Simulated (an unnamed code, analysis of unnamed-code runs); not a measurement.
# monolayer CdCl2 with V_Cl, part 2 of 3

We look for the structure, spin, formation energy and gap states of neutral V_Cl in monolayer CdCl2. Model: a cell of 27 host atoms with 1 Cl taken out.

unnamed code; plane-wave PAW DFT, PBE; supercells relaxed in a periodic cell with vacuum, the primitive cell and the final single points with the Coulomb interaction cut along the normal.

So far, gap on the k-mesh (eV): step 4 (band edges against the vacuum level) 3.89.

## (5) Relaxing the neutral defect

Level of this step: plane-wave PAW DFT, PBE, fully periodic cell with vacuum; relaxation of a defect in a monolayer at fixed charge, a uniform background where charged (unnamed code).

Atoms start from random displacements, so no symmetry is imposed. The relaxation runs in a plain periodic cell, 17 Å high against 33 Å with the cut-off, with 14 Å between the perfect sheet and its image; that is cheaper, but a defect with a dipole feels the field of its images there. The electron count is odd, and the moment is held at 1 μB.

The input, q0_M1.relax/input.yaml:

```yaml
crystal:
  lattice:
    - [11.71922027, 0.0, 0.0]
    - [-5.85961013, 10.14914246, 0.0]
    - [0.0, 0.0, 17.0]
  atoms:
    - { symbol: Cd, position: [0.22222222, 0.11111111, 0.5] }
    - { symbol: Cl, position: [0.33333333, 0.0, 0.41556235] }
    - { symbol: Cl, position: [0.11111111, 0.22222222, 0.58443765] }
    - { symbol: Cd, position: [0.22222222, 0.44444444, 0.5] }
    - { symbol: Cl, position: [0.33333333, 0.33333333, 0.41556235] }
    - { symbol: Cl, position: [0.11111111, 0.55555556, 0.58443765] }
    - { symbol: Cd, position: [0.22222222, 0.77777778, 0.5] }
    - { symbol: Cl, position: [0.33333333, 0.66666667, 0.41556235] }
    - { symbol: Cl, position: [0.11111111, 0.88888889, 0.58443765] }
    - { symbol: Cd, position: [0.55555556, 0.11111111, 0.5] }
    - { symbol: Cl, position: [0.66666667, 0.0, 0.41556235] }
    - { symbol: Cl, position: [0.44444444, 0.22222222, 0.58443765] }
    - { symbol: Cd, position: [0.55555556, 0.44444444, 0.5] }
    - { symbol: Cl, position: [0.66666667, 0.33333333, 0.41556235] }
    - { symbol: Cd, position: [0.55555556, 0.77777778, 0.5] }
    - { symbol: Cl, position: [0.66666667, 0.66666667, 0.41556235] }
    - { symbol: Cl, position: [0.44444444, 0.88888889, 0.58443765] }
    - { symbol: Cd, position: [0.88888889, 0.11111111, 0.5] }
    - { symbol: Cl, position: [1.0, 0.0, 0.41556235] }
    - { symbol: Cl, position: [0.77777778, 0.22222222, 0.58443765] }
    - { symbol: Cd, position: [0.88888889, 0.44444444, 0.5] }
    - { symbol: Cl, position: [1.0, 0.33333333, 0.41556235] }
    - { symbol: Cl, position: [0.77777778, 0.55555556, 0.58443765] }
    - { symbol: Cd, position: [0.88888889, 0.77777778, 0.5] }
    - { symbol: Cl, position: [1.0, 0.66666667, 0.41556235] }
    - { symbol: Cl, position: [0.77777778, 0.88888889, 0.58443765] }
basis:
  ecutwfc: 420
  xc_grid: 2
hamiltonian:
  xc: pbe
kpoints:
  mp_grid: { grid: [1, 1, 1] }
magnetization:
  spin_polarized: true
  initial_magnetization: 1
  spin_locking: { lock_magnetization: hard }
scf:
  occupations: { method: fixed }
  max_iter: 80
output:
  forces: true
relax:
  f_tol: 0.02
  max_steps: 80
  random_displacement: { amplitude: 0.08, seed: 5841 }
```

Run with:

```sh
$ dft run input.yaml --threads 4 --pin off --max-ram 15073MiB --backend cpu --events-out ev --progress --plain --runs-dir out
```

Numbers of over 12 decimals in the logs are rounded to 6 here.

Log:

```text
[...]
Crystal: 26 atoms, lattice volume = 2021.981 Å³
Basis set: ecut = 420 eV, 39531 PW (Γ), exchange–correlation on 160×160×240 points (8 copies of the dense FFT grid, shifted against one another)
Bands: 180, of which v1, the nominal top of the filled ones, is band 150 counted from 1 (149 counted from 0)
Symmetry: 1 space group operations
k-points: 1
[...]
Starting moments: Σ|m| = 1 μB on 26 of 26 sites
[...]
SCF iter   1: F=—  HF=-92673.828165 eV  |F-HF|=—  |Δ(HF+E_count)|=         —  Δρ=1.02e-2 (↑9.76e-3 ↓1.02e-2)  dr2=1.92e1  dr2_m=2.14e-2  M=1.000 μB ∫|m|=1.002 μB  β_m=0.30  ethr=3.10e-3  ⟨swp⟩=5.0  Hψ=1060  notcnv=0  defer=52
[...]
spin=Collinear: Resta preconditioning applied to the charge; magnetization (m = ρ↑ − ρ↓) channel mixes plain (no charge-response kernel on spin).
SCF iter   2: F=—  HF=-92668.966017 eV  |F-HF|=—  |Δ(HF+E_count)|=    4.86e0  Δρ=5.88e-3 (↑5.45e-3 ↓5.88e-3)  dr2=4.75e0  dr2_m=1.55e-2  M=1.000 μB ∫|m|=1.006 μB  β_m=0.44  ethr=3.10e-3  ⟨swp⟩=3.0  Hψ=515  notcnv=0  defer=55
[...]
SCF iter   8: F=-92667.645593 eV  HF=-92667.645593 eV  |F-HF|=2.09e-7  |Δ(HF+E_count)|=   1.54e-6  Δρ=3.59e-6 (↑3.59e-6 ↓3.38e-6)  dr2=1.51e-6  dr2_m=1.47e-8  M=1.000 μB ∫|m|=1.049 μB  ethr=3.34e-9  ⟨swp⟩=4.0  Hψ=955  notcnv=0
SCF 1 converged in 8 iterations: F = -92667.645593 eV  dr2 = 1.51e-6
[...]
relax step   1: F+E_penalty+E_count = -92667.64559311 eV  Δ(F+E_penalty+E_count) = +0.000e0 eV  max|allowed force component| = 6.171e-1 eV/Å  Δτ_max = 0.0000 Å  (8 SCF iters, dr2 threshold 1.00e-5 eV, accepted)
[...]
relax step   2: F+E_penalty+E_count = -92667.89005466 eV  Δ(F+E_penalty+E_count) = -2.445e-1 eV  max|allowed force component| = 2.147e-1 eV/Å  Δτ_max = 0.1402 Å  (7 SCF iters, dr2 threshold 2.38e-5 eV, accepted)
relax step   3: F+E_penalty+E_count = -92667.98807329 eV  Δ(F+E_penalty+E_count) = -9.802e-2 eV  max|allowed force component| = 3.737e-2 eV/Å  Δτ_max = 0.1403 Å  (7 SCF iters, dr2 threshold 2.88e-6 eV, accepted)
relax step   4: F+E_penalty+E_count = -92667.99054101 eV  Δ(F+E_penalty+E_count) = -2.468e-3 eV  max|allowed force component| = 1.594e-2 eV/Å  Δτ_max = 0.0162 Å  (7 SCF iters, accepted)
relax step   5: F+E_penalty+E_count = -92667.99109113 eV  Δ(F+E_penalty+E_count) = -5.501e-4 eV  max|allowed force component| = 1.224e-2 eV/Å  Δτ_max = 0.0078 Å  (6 SCF iters, accepted)
relax step   6: F+E_penalty+E_count = -92667.99168236 eV  Δ(F+E_penalty+E_count) = -5.912e-4 eV  max|allowed force component| = 9.017e-3 eV/Å  Δτ_max = 0.0165 Å  (7 SCF iters, accepted)
relax step   7: F+E_penalty+E_count = -92667.99208987 eV  Δ(F+E_penalty+E_count) = -4.075e-4 eV  max|allowed force component| = 1.015e-2 eV/Å  Δτ_max = 0.0148 Å  (7 SCF iters, accepted)
relax step   8: F+E_penalty+E_count = -92667.99280520 eV  Δ(F+E_penalty+E_count) = -7.153e-4 eV  max|allowed force component| = 2.057e-2 eV/Å  Δτ_max = 0.0335 Å  (7 SCF iters, accepted)
relax step   9: F+E_penalty+E_count = -92667.99468761 eV  Δ(F+E_penalty+E_count) = -1.882e-3 eV  max|allowed force component| = 2.123e-2 eV/Å  Δτ_max = 0.0568 Å  (7 SCF iters, dr2 threshold 4.23e-7 eV, accepted)
relax step  10: F+E_penalty+E_count = -92667.99041691 eV  Δ(F+E_penalty+E_count) = +4.271e-3 eV  max|allowed force component| = 4.949e-2 eV/Å  Δτ_max = 0.1501 Å  (8 SCF iters, dr2 threshold 4.51e-7 eV, rejected (line search))
relax step  11: F+E_penalty+E_count = -92667.99562642 eV  Δ(F+E_penalty+E_count) = -9.388e-4 eV  max|allowed force component| = 3.164e-2 eV/Å  Δτ_max = 0.0751 Å  (8 SCF iters, accepted)
relax step  12: F+E_penalty+E_count = -92667.99674265 eV  Δ(F+E_penalty+E_count) = -1.116e-3 eV  max|allowed force component| = 1.708e-2 eV/Å  Δτ_max = 0.0376 Å  (7 SCF iters, dr2 threshold 1.00e-6 eV, accepted)
[...]
relax step  13: F+E_penalty+E_count = -92667.99674265 eV  Δ(F+E_penalty+E_count) = -1.382e-9 eV  max|allowed force component| = 1.708e-2 eV/Å  Δτ_max = 0.0000 Å  (2 SCF iters, accepted)
SCF converged after 2 iterations
Magnetization: 1.0000 μB (150.0000 up, 149.0000 down)
Absolute magnetization: 1.0588 μB (∫|ρ↑−ρ↓|, with the PAW one-centre terms)
[...]
Per-site moments (μB) at R_I (Å): [(0.00176506, 1.090360), (0.00246859, 1.097800), (0.00675467, 1.097781), [... 23 left out ...]
Free energy (F): -92667.996743 eV
[...]
Internal energy: -92667.996743 eV  (E = F + TS)
E sigma→0 (E₀):  -92667.996743 eV
Fermi energy:    -1.397852 (↑ -1.397852, ↓ -4.168079) eV
[...]
--- Forces (eV/Å), atoms counted from 1 ---
  atom   1  Cd     0.00161677    -0.00757493     0.00423860
  atom   2  Cl     0.00185408     0.00739422    -0.01186125
  atom   3  Cl     0.00636370     0.00927246     0.00139607
  atom   4  Cd    -0.00268178    -0.00662819     0.00169837
  atom   5  Cl     0.00243204     0.01175480     0.00180604
  atom   6  Cl     0.01450743    -0.00002070     0.00218731
  atom   7  Cd    -0.01245111     0.00828938    -0.00223080
  atom   8  Cl     0.01159320    -0.00813177     0.00405551
  atom   9  Cl    -0.00537983    -0.00373805     0.00873340
  atom  10  Cd     0.00766070    -0.00103606    -0.00438458
  atom  11  Cl     0.00725966    -0.00153346    -0.00301339
  atom  12  Cl    -0.00525305     0.01631104    -0.00480093
  atom  13  Cd    -0.00152704     0.00092741    -0.00000807
  atom  14  Cl    -0.01707704     0.01073709     0.00271220
  atom  15  Cd     0.00687372     0.00114857     0.00243421
  atom  16  Cl    -0.00792422    -0.00467699     0.00723459
  atom  17  Cl     0.01130471    -0.01459350     0.00417009
  atom  18  Cd    -0.01145055     0.00850767    -0.01239871
  atom  19  Cl    -0.00658380    -0.00006676     0.00068648
  atom  20  Cl     0.00467121    -0.00061211     0.01475224
  atom  21  Cd     0.01135362    -0.01262698    -0.00748777
  atom  22  Cl     0.00149785    -0.00234498     0.00243903
  atom  23  Cl    -0.01374141    -0.00272826    -0.00740284
  atom  24  Cd     0.00300683     0.00783385     0.00146769
  atom  25  Cl    -0.00154642    -0.00794701    -0.00365172
  atom  26  Cl    -0.00639623    -0.00791286    -0.00281425
  max |Σ_I F_I| component: 4.25e-5 eV/Å
--- Relaxed structure (13 steps of the walk, 12 accepted, 0 SCFs on fresh bases) ---
  F+E_penalty+E_count = -92667.99674265 eV   max|allowed force component| = 1.708e-2 eV/Å
  atoms:
    - { symbol: Cd, position: [0.223104, 0.109567, 0.501477] }
    - { symbol: Cl, position: [0.334093, -0.003428, 0.417818] }
    - { symbol: Cl, position: [0.113233, 0.227046, 0.583601] }
    - { symbol: Cd, position: [0.211795, 0.434576, 0.487980] }
    - { symbol: Cl, position: [0.326726, 0.326422, 0.412170] }
    - { symbol: Cl, position: [0.116620, 0.549918, 0.581986] }
    - { symbol: Cd, position: [0.224149, 0.775783, 0.502275] }
    - { symbol: Cl, position: [0.336375, 0.661819, 0.414565] }
    - { symbol: Cl, position: [0.113020, 0.887813, 0.586363] }
    - { symbol: Cd, position: [0.554592, 0.113039, 0.503595] }
    - { symbol: Cl, position: [0.668064, 0.005916, 0.414975] }
    - { symbol: Cl, position: [0.439699, 0.219715, 0.587814] }
    - { symbol: Cd, position: [0.548466, 0.455292, 0.506355] }
    - { symbol: Cl, position: [0.662144, 0.336329, 0.421929] }
    - { symbol: Cd, position: [0.562855, 0.779561, 0.491487] }
    - { symbol: Cl, position: [0.678283, 0.674843, 0.410152] }
    - { symbol: Cl, position: [0.447789, 0.880945, 0.582864] }
    - { symbol: Cd, position: [0.887165, 0.109508, 0.502292] }
    - { symbol: Cl, position: [1.001258, 0.000759, 0.417885] }
    - { symbol: Cl, position: [0.777469, 0.221371, 0.587217] }
    - { symbol: Cd, position: [0.884744, 0.444368, 0.502891] }
    - { symbol: Cl, position: [0.987442, 0.327827, 0.412607] }
    - { symbol: Cl, position: [0.782169, 0.560997, 0.588127] }
    - { symbol: Cd, position: [0.892136, 0.777561, 0.500777] }
    - { symbol: Cl, position: [1.004187, 0.665801, 0.417321] }
    - { symbol: Cl, position: [0.774446, 0.885158, 0.584683] }
```

Run time: 2.7 min. Hardware: 4 threads of Arm Neoverse V2, shared host; peak memory 2.3 GiB.

In the next tables energies count from the displaced start, and moves from the positions in the input.

Relaxation path:

```
step  energy less that of the first step (eV)  largest force component (eV/Å)
   1                                   0.0000                          0.6171
   2                                  -0.2445                          0.2147
   3                                  -0.3425                          0.0374
   4                                  -0.3449                          0.0159
   5                                  -0.3455                          0.0122
   6                                  -0.3461                          0.0090
   7                                  -0.3465                          0.0101
   8                                  -0.3472                          0.0206
   9                                  -0.3491                          0.0212
  10                                  -0.3448                          0.0495
  11                                  -0.3500                          0.0316
  12                                  -0.3512                          0.0171
  13                                  -0.3512                          0.0171
```

Relaxation step 10 was tried and not accepted.

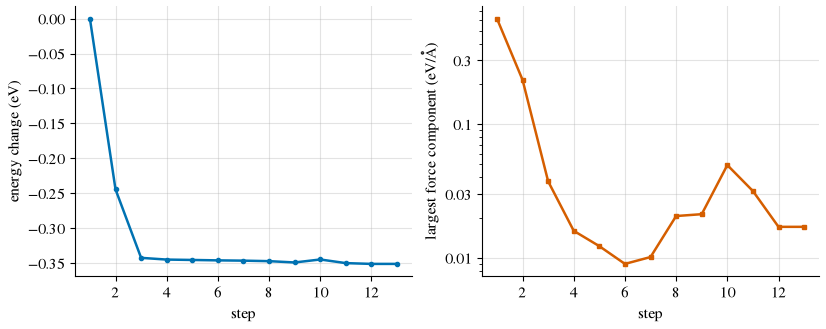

Energy and largest force along the relaxation.

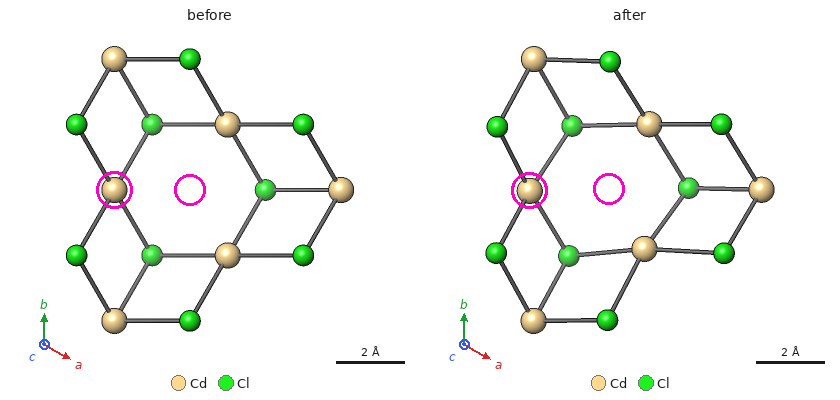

Before and after: the atoms that start within 5 Å of the centre. Cd4, which moves most, is ringed if it is among them. A ring with no atom in it marks the empty centre.

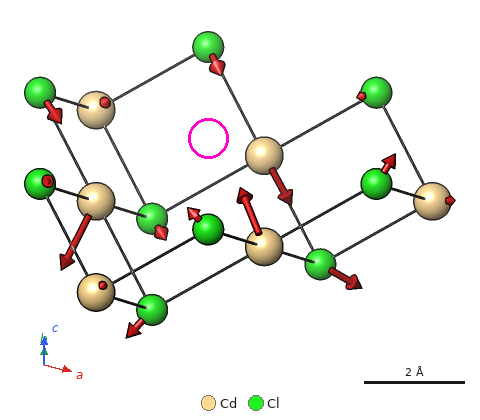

Displacements in the relaxation from the typed sites near the centre, exaggerated, the mean shift taken out; the longest in the cell stands for 0.24 Å. A ring marks the centre wherever it is empty.

The atoms that moved most (Å, from the sites as typed, ahead of the random displacement, the mean shift of all atoms taken out):

```csv
atom,dx,dy,dz,length
Cd4,-0.066,-0.094,-0.208,0.238
Cd13,-0.149,0.116,0.104,0.216
Cd15,0.073,0.024,-0.148,0.167
Cl16,0.086,0.089,-0.096,0.157
Cl22,-0.117,-0.050,-0.054,0.138
Cl14,-0.073,0.037,0.105,0.132
Cl6,0.096,-0.051,-0.045,0.117
Cl17,0.084,-0.074,-0.030,0.116
```

The relaxed structure:

```xyz
26
Lattice="11.7192 0.0000 0.0000 -5.8596 10.1491 0.0000 0.0000 0.0000 17.0000" Properties=species:S:1:pos:R:3
Cd    1.9726    1.1120    8.5251
Cl    3.9354   -0.0348    7.1029
Cl   -0.0034    2.3043    9.9212
Cd   -0.0644    4.4106    8.2957
Cl    1.9163    3.3129    7.0069
Cl   -1.8556    5.5812    9.8938
Cd   -1.9189    7.8735    8.5387
Cl    0.0641    6.7169    7.0476
Cl   -3.8777    9.0105    9.9682
Cd    5.8370    1.1472    8.5611
Cl    7.7945    0.0600    7.0546
Cl    3.8655    2.2299    9.9928
Cd    3.7598    4.6208    8.6080
Cl    5.7891    3.4135    7.1728
Cd    2.0283    7.9119    8.3553
Cl    3.9946    6.8491    6.9726
Cl    0.0857    8.9408    9.9087
Cd    9.7552    1.1114    8.5390
Cl   11.7295    0.0077    7.1040
Cl    7.8142    2.2467    9.9827
Cd    7.7647    4.5100    8.5492
Cl    9.6511    3.3272    7.0143
Cl    5.8792    5.6936    9.9982
Cd    5.8989    7.8916    8.5132
Cl    7.8670    6.7573    7.0945
Cl    3.8892    8.9836    9.9396
```

Neighbours of the ideal centre at the end:

| atom | distance (Å) |
| --- | --- |
| Cd13 | 2.462 |
| Cd15 | 2.770 |
| Cd4 | 2.875 |
| Cl8 | 3.615 |
| Cl5 | 3.740 |
| Cl17 | 3.794 |
| Cl16 | 3.796 |
| Cl6 | 3.809 |
| Cl26 | 3.865 |
| Cl3 | 3.866 |

With the common shift of the atoms taken out, the largest displacement is 0.24 Å, and the sheet with its defect is 0.15 Å thicker than the perfect one.

[end of part 2 of 3]

[Logs are printed without paths, hosts, clocks, repeated set-up lines and the standing remarks that a program may print on its own settings, such as how far it seeks lower states.]

[Hosts, paths, dates, database ids (printed as entryN), source tags and the programs' standing remarks are cut or masked in the printed files.]

[Maps of the electrostatic potential energy from the unnamed code leave out the sawtooth potential of an applied field or a dipole correction, so their vacuum need not be flat.]
